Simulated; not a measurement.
# FH2IO2Zr: a spread of methods and bases, part 2 of 2

Gaussian basis; the settings change from run to run.

## 6. B97M-V/x2c-TZVPPall

Options: charge +1, multiplicity 2, the search for lower states set to off.

Input file in.yaml:

```yaml
crystal:
  periodic: [false, false, false]
  atoms:
    - {symbol: O, position_ang: [0.259244, 1.120842, 1.237297]}
    - {symbol: Zr, position_ang: [-0.042368, -0.408115, 0.155052]}
    - {symbol: O, position_ang: [0.443333, -0.075903, -1.648816]}
    - {symbol: F, position_ang: [1.020683, -1.840243, 0.816510]}
    - {symbol: I, position_ang: [-2.704342, -1.079587, 0.263804]}
    - {symbol: H, position_ang: [0.410067, 1.968519, 1.645791]}
    - {symbol: H, position_ang: [0.674681, 0.246288, -2.515338]}
basis:
  gaussian: {orbitals: x2c-TZVPPall}
total_charge: 1
magnetization: {spin_polarized: true, initial_magnetization: 1}
hamiltonian: {xc: {name: B97M-V}}
scf: {lower_state_search: off}
output: {forces: true}
```

Launch:

```bash
$ dft run in.yaml --threads 4 --pin off --events-out ev --progress --plain --max-ram 10444MiB
```

The program printed:

```text
Functional definition: B97M-V
  name "B97M-V"
  cite "Mardirossian & Head-Gordon, J. Chem. Phys. 142, 074111 (2015) doi:10.1063/1.4907719"
  cite "Becke, J. Chem. Phys. 107, 8554 (1997) doi:10.1063/1.475007"
  cite "Vydrov & Van Voorhis, J. Chem. Phys. 133, 244103 (2010) doi:10.1063/1.3521275"
  # Of w^i u^j: cxij and so on, Table III.
  parameter cx00 = 1.000
  parameter cx01 = 1.308
  parameter cx02 = 1.901
  parameter cx10 = 0.416
  parameter cx11 = 3.070
  parameter css00 = 1.000
  parameter css02 = -1.855
  parameter css10 = -5.668
  parameter css32 = -20.497
  parameter css42 = -20.364
  parameter cos00 = 1.000
  parameter cos01 = 1.573
  parameter cos03 = -6.298
  parameter cos10 = 2.535
  parameter cos32 = -6.427
  parameter b = 6.0
  parameter c = 0.01
  gx(w, u) = cx00 + cx01*u + cx02*u^2 + (cx10 + cx11*u)*w
  gss(w, u) = css00 + css02*u^2 + css10*w + (css32*w^3 + css42*w^4)*u^2
  gos(w, u) = cos00 + cos01*u + cos03*u^3 + cos10*w + cos32*w^3*u^2
  exchange = spin_sum(e_x_unif_s*gx(b97_w, b97_u_x))
  correlation = spin_sum(e_c_pw_mod_same_spin*gss(b97_w, b97_u_same))
      + integral(e_c_pw_mod_opposite_spin*gos(b97_w_opposite, b97_u_opposite)) + vv10(b, c)
these checks for a lower state are left out or cut short: stability, starts, cluster_reference, orbital_swaps, neighbouring_geometries, increment
1606 factors; their error is unknown
mean field evaluation 1: about -298309.5470 eV, gradient 9.5e1 eV
mean field evaluation 2: about -297742.3540 eV, gradient 3.1e2 eV
mean field evaluation 4: about -298316.3154 eV, gradient 7.8e1 eV
mean field evaluation 8: about -298343.1268 eV, gradient 2.4e0 eV
mean field evaluation 16: about -298343.1815 eV, gradient 1.8e-1 eV
mean field evaluation 32: about -298343.1734 eV, gradient 3.0e-4 eV
mean field -298343.17339871 eV, -10963.9093981363 hartree, gradient 7.5e-6 eV, S^2 0.755128; 0 other end points of the search recorded, 0 dependent functions left out
the calculation of the forces begins
reference -298343.17350084 eV, -10963.9094018898 hartree; 60, 59 occupied and 200, 201 virtual orbitals, 1606 factors
Total energy: -298343.17350084 eV, -10963.9094018898 hartree
Relativity: scalar
Atom 0 at     0.259244     1.120842     1.237297 Å, force    -0.506569    -0.433532    -0.149170 eV/Å
Atom 1 at    -0.042368    -0.408115     0.155052 Å, force     2.911691     0.283129     0.069043 eV/Å
Atom 2 at     0.443333    -0.075903    -1.648816 Å, force    -0.538307    -0.224097     0.354510 eV/Å
Atom 3 at     1.020683    -1.840243     0.816510 Å, force    -0.579251     0.537213    -0.259675 eV/Å
Atom 4 at    -2.704342    -1.079587     0.263804 Å, force    -1.553168    -0.334302     0.039512 eV/Å
Atom 5 at     0.410067     1.968519     1.645791 Å, force     0.129783     0.105738     0.021045 eV/Å
Atom 6 at     0.674681     0.246288    -2.515338 Å, force     0.135821     0.065852    -0.075264 eV/Å
Dipole moment:    -0.287656     0.595926    -0.264400 e Å
Checks for a lower state left out: stability, starts, cluster_reference, orbital_swaps, neighbouring_geometries, increment
```

Run time: 30 s. Hardware: 4 threads of Arm Neoverse V1, shared host; peak memory 0.55 GiB.

Largest force 2.926 eV/Å, ⟨S²⟩ 0.755.

## 7. wB97/def2-SVPD

Options: charge -1, multiplicity 2, atoms shaken by 0.08 Å.

Input file in.yaml:

```yaml
crystal:
  periodic: [false, false, false]
  atoms:
    - {symbol: O, position_ang: [0.182270, 1.144930, 1.302602]}
    - {symbol: Zr, position_ang: [-0.135257, -0.298077, 0.099207]}
    - {symbol: O, position_ang: [0.418519, 0.101282, -1.772713]}
    - {symbol: F, position_ang: [1.011921, -1.880444, 0.830257]}
    - {symbol: I, position_ang: [-2.780707, -1.120406, 0.313624]}
    - {symbol: H, position_ang: [0.447427, 1.960528, 1.771197]}
    - {symbol: H, position_ang: [0.568628, 0.260819, -2.612102]}
basis:
  gaussian: {orbitals: def2-SVPD}
total_charge: -1
magnetization: {spin_polarized: true, initial_magnetization: 1}
hamiltonian: {xc: {name: wB97}}
output: {forces: true}
```

The command is unchanged.

The program printed:

```text
Functional definition: wB97
  name "wB97"
  cite "Chai & Head-Gordon, J. Chem. Phys. 128, 084106 (2008) doi:10.1063/1.2834918"
  cite "Becke, J. Chem. Phys. 107, 8554 (1997) doi:10.1063/1.475007"
  parameter omega = 0.4/bohr
  parameter cx1 = 1.13116
  parameter cx2 = -2.74915
  parameter cx3 = 12.0900
  parameter cx4 = -5.71642
  parameter css1 = -2.55352
  parameter css2 = 11.8926
  parameter css3 = -26.9452
  parameter css4 = 17.0927
  parameter cos1 = 3.99051
  parameter cos2 = -17.0066
  parameter cos3 = 1.07292
  parameter cos4 = 8.88211
  # The coefficients of nought are those of the uniform gas.
  exchange = spin_sum(e_x_unif_sr(omega)*poly(b97_u_x, 1, cx1, cx2, cx3, cx4)) + exact_x_lr(omega)
  correlation = spin_sum(e_c_pw_same_spin*poly(b97_u_same, 1, css1, css2, css3, css4))
      + integral(e_c_pw_opposite_spin*poly(b97_u_opposite, 1, cos1, cos2, cos3, cos4))
1342 factors; their error is unknown
615 factors; integrals over basis functions are off by at most 3.7e-5 eV
mean field evaluation 1: about -16219.5976 eV, gradient 3.9e1 eV
mean field evaluation 2: about -16211.5023 eV, gradient 6.5e1 eV
mean field evaluation 4: about -16226.5101 eV, gradient 1.8e0 eV
mean field evaluation 8: about -16226.6444 eV, gradient 1.4e0 eV
mean field evaluation 16: about -16227.4341 eV, gradient 2.4e-2 eV
mean field evaluation 32: about -16227.4275 eV, gradient 9.9e-1 eV
mean field -16227.43409732 eV, -596.3472037267 hartree, gradient 4.3e-6 eV, S^2 0.752498; 6 other end points of the search recorded, 0 dependent functions left out
the calculation of the forces begins
reference -16227.43408322 eV, -596.3472032084 hartree; 33, 32 occupied and 121, 122 virtual orbitals, 1342 factors
Total energy: -16227.43408322 eV, -596.3472032084 hartree
Atom 0 at     0.182270     1.144930     1.302602 Å, force     0.687514     2.728774     1.974514 eV/Å
Atom 1 at    -0.135257    -0.298077     0.099207 Å, force     1.035133    -1.142584    -0.978405 eV/Å
Atom 2 at     0.418519     0.101282    -1.772713 Å, force    -1.082736    -1.177991     6.038528 eV/Å
Atom 3 at     1.011921    -1.880444     0.830257 Å, force    -0.339241     0.099683    -0.149668 eV/Å
Atom 4 at    -2.780707    -1.120406     0.313624 Å, force    -1.014350    -0.450955     0.117019 eV/Å
Atom 5 at     0.447427     1.960528     1.771197 Å, force    -0.415832    -1.165951    -0.576150 eV/Å
Atom 6 at     0.568628     0.260819    -2.612102 Å, force     1.129513     1.109024    -6.425838 eV/Å
Dipole moment:    -0.122425     0.683007    -0.217641 e Å
```

Wall time 35 s (4 threads of Arm Neoverse V1, shared host); peak memory 0.89 GiB.

Largest force 6.618 eV/Å, ⟨S²⟩ 0.752.

## 8. B97M-V/def2-SVP

Options: high accuracy.

Input file in.yaml:

```yaml
crystal:
  periodic: [false, false, false]
  atoms:
    - {symbol: O, position_ang: [0.259244, 1.120842, 1.237297]}
    - {symbol: Zr, position_ang: [-0.042368, -0.408115, 0.155052]}
    - {symbol: O, position_ang: [0.443333, -0.075903, -1.648816]}
    - {symbol: F, position_ang: [1.020683, -1.840243, 0.816510]}
    - {symbol: I, position_ang: [-2.704342, -1.079587, 0.263804]}
    - {symbol: H, position_ang: [0.410067, 1.968519, 1.645791]}
    - {symbol: H, position_ang: [0.674681, 0.246288, -2.515338]}
basis:
  gaussian: {orbitals: def2-SVP}
hamiltonian: {xc: {name: B97M-V}}
accuracy: high
```

The command is unchanged.

The program printed:

```text
Functional definition: B97M-V
  name "B97M-V"
  cite "Mardirossian & Head-Gordon, J. Chem. Phys. 142, 074111 (2015) doi:10.1063/1.4907719"
  cite "Becke, J. Chem. Phys. 107, 8554 (1997) doi:10.1063/1.475007"
  cite "Vydrov & Van Voorhis, J. Chem. Phys. 133, 244103 (2010) doi:10.1063/1.3521275"
  # Of w^i u^j: cxij and so on, Table III.
  parameter cx00 = 1.000
  parameter cx01 = 1.308
  parameter cx02 = 1.901
  parameter cx10 = 0.416
  parameter cx11 = 3.070
  parameter css00 = 1.000
  parameter css02 = -1.855
  parameter css10 = -5.668
  parameter css32 = -20.497
  parameter css42 = -20.364
  parameter cos00 = 1.000
  parameter cos01 = 1.573
  parameter cos03 = -6.298
  parameter cos10 = 2.535
  parameter cos32 = -6.427
  parameter b = 6.0
  parameter c = 0.01
  gx(w, u) = cx00 + cx01*u + cx02*u^2 + (cx10 + cx11*u)*w
  gss(w, u) = css00 + css02*u^2 + css10*w + (css32*w^3 + css42*w^4)*u^2
  gos(w, u) = cos00 + cos01*u + cos03*u^3 + cos10*w + cos32*w^3*u^2
  exchange = spin_sum(e_x_unif_s*gx(b97_w, b97_u_x))
  correlation = spin_sum(e_c_pw_mod_same_spin*gss(b97_w, b97_u_same))
      + integral(e_c_pw_mod_opposite_spin*gos(b97_w_opposite, b97_u_opposite)) + vv10(b, c)
2418 factors; integrals over basis functions are off by at most 3.2e-8 eV
mean field evaluation 1: about -16212.2070 eV, gradient 8.4e1 eV
mean field evaluation 2: about -16095.5948 eV, gradient 2.5e2 eV
mean field evaluation 4: about -16223.8241 eV, gradient 1.8e1 eV
mean field evaluation 8: about -16224.7464 eV, gradient 8.5e-1 eV
mean field evaluation 16: about -16224.7480 eV, gradient 3.2e-4 eV
mean field -16224.74802854 eV, -596.2484925197 hartree, gradient 6.9e-8 eV, S^2 0.000000; 0 other end points of the search recorded, 0 dependent functions left out
reference -16224.74803795 eV, -596.2484928654 hartree; 32, 32 occupied and 77, 77 virtual orbitals, 2418 factors
Total energy: -16224.74803795 eV, -596.2484928654 hartree
```

Run time: 42 s. Hardware: 4 threads of Arm Neoverse V1, shared host; peak memory 0.79 GiB.

## 9. B3LYP/ANO-RCC-VTZP

Options: high accuracy, the search for lower states set to off.

Edit in.yaml of step 8 so:

```diff
@@ -11,4 +11,6 @@
 basis:
-  gaussian: {orbitals: def2-SVP}
-hamiltonian: {xc: {name: B97M-V}}
+  gaussian: {orbitals: ANO-RCC-VTZP}
+hamiltonian: {xc: {name: B3LYP}}
 accuracy: high
+scf: {lower_state_search: off}
+output: {forces: true}
```

Launched as before.

The program printed:

```text
Functional definition: B3LYP
  name "B3LYP"
  cite "Stephens, Devlin, Chabalowski & Frisch, J. Phys. Chem. 98, 11623 (1994) doi:10.1021/j100096a001"
  cite "Becke, Phys. Rev. A 38, 3098 (1988) doi:10.1103/PhysRevA.38.3098"
  cite "Lee, Yang & Parr, Phys. Rev. B 37, 785 (1988) doi:10.1103/PhysRevB.37.785"
  cite "Vosko, Wilk & Nusair, Can. J. Phys. 58, 1200 (1980) doi:10.1139/p80-159"
  parameter a0 = 0.2
  parameter ax = 0.72
  parameter ac = 0.81
  exchange = (1 - a0 - ax)*slater_x + ax*b88_x + a0*exact_x
  correlation = (1 - ac)*vwn_rpa_c + ac*lyp_c
these checks for a lower state are left out or cut short: stability, starts, cluster_reference, orbital_swaps, neighbouring_geometries, increment
4627 factors; integrals over basis functions are off by at most 4.7e-9 eV
mean field evaluation 1: about -298391.1810 eV, gradient 9.8e1 eV
mean field evaluation 2: about -298289.8822 eV, gradient 2.5e2 eV
mean field evaluation 4: about -298405.5792 eV, gradient 1.8e1 eV
mean field evaluation 8: about -298406.2947 eV, gradient 9.8e-1 eV
mean field evaluation 16: about -298406.2961 eV, gradient 2.8e-4 eV
mean field -298406.29614910 eV, -10966.2291164271 hartree, gradient 7.3e-8 eV, S^2 0.000000; 0 other end points of the search recorded, 0 dependent functions left out
the calculation of the forces begins
reference -298406.29619782 eV, -10966.2291182177 hartree; 60, 60 occupied and 194, 194 virtual orbitals, 4627 factors
Total energy: -298406.29619782 eV, -10966.2291182177 hartree
Relativity: scalar
Atom 0 at     0.259244     1.120842     1.237297 Å, force     0.046465     0.208552     0.156614 eV/Å
Atom 1 at    -0.042368    -0.408115     0.155052 Å, force    -0.069073    -0.091951     0.033574 eV/Å
Atom 2 at     0.443333    -0.075903    -1.648816 Å, force     0.072323     0.039474    -0.251696 eV/Å
Atom 3 at     1.020683    -1.840243     0.816510 Å, force     0.137120    -0.184174     0.085093 eV/Å
Atom 4 at    -2.704342    -1.079587     0.263804 Å, force    -0.224983    -0.063072     0.011812 eV/Å
Atom 5 at     0.410067     1.968519     1.645791 Å, force     0.015454     0.068836     0.038267 eV/Å
Atom 6 at     0.674681     0.246288    -2.515338 Å, force     0.022693     0.022337    -0.073663 eV/Å
Dipole moment:     0.345069     0.667048    -0.253450 e Å
Checks for a lower state left out: stability, starts, cluster_reference, orbital_swaps, neighbouring_geometries, increment
```

It took 5.8 min on 4 threads of Arm Neoverse V1, shared host; peak memory 2.4 GiB.

Largest force 0.265 eV/Å, dipole 3.81 D.

## 10. The runs in one table

```csv
level,charge,multiplicity,geometry,functions,energy (eV),time
RPBE/def2-TZVPD,1,2,scaled,237,-16227.067,27 s
PBE-QIDH/x2c-TZVPPall,1,2,relaxed,260,-298345.467,1.9 min
SVWN5/x2c-TZVPPall,0,1,relaxed,260,-298065.642,19 s
PBE/def2-mTZVP,0,1,shaken,142,-16224.846,1.6 s
B97M-V/x2c-TZVPPall,1,2,relaxed,260,-298343.174,30 s
wB97/def2-SVPD,-1,2,shaken,154,-16227.434,35 s
B97M-V/def2-SVP,0,1,relaxed,109,-16224.748,42 s
B3LYP/ANO-RCC-VTZP,0,1,relaxed,254,-298406.296,5.8 min
```

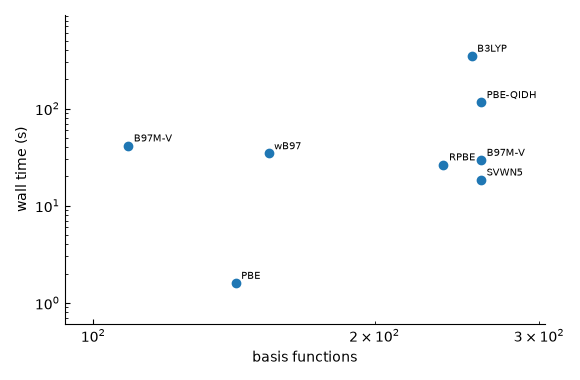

Wall time against the number of basis functions (shared host).

## 11. Outcome

The summary covers parts 1 to 2.

| quantity | value |
| --- | --- |
| runs | 8 |
| quickest | PBE/def2-mTZVP, 1.6 s |
| slowest | B3LYP/ANO-RCC-VTZP, 5.8 min |
| spread of total energies, same state and geometry | 282181.5 eV |
| dipole, same state and geometry | 3.76 to 3.81 D |

Run time spans a factor of 218, from PBE/def2-mTZVP to B3LYP/ANO-RCC-VTZP. The jobs differ in tasks and options as well as level. Total energies at one charge and spin differ by 282182 eV between levels, so only differences within one level mean anything. Some of these runs are scalar-relativistic and others not, which shifts the totals of all-electron atoms past neon by several eV an atom and more; core potentials, where a basis has them, take the core out of the total altogether. At the PBE0-D4/def2-TZVP geometry and in the same state, the sound runs without point charges leave forces up to 0.90 eV/Å (SVWN5/x2c-TZVPPall), against 9.4 eV/Å where the atoms were moved.
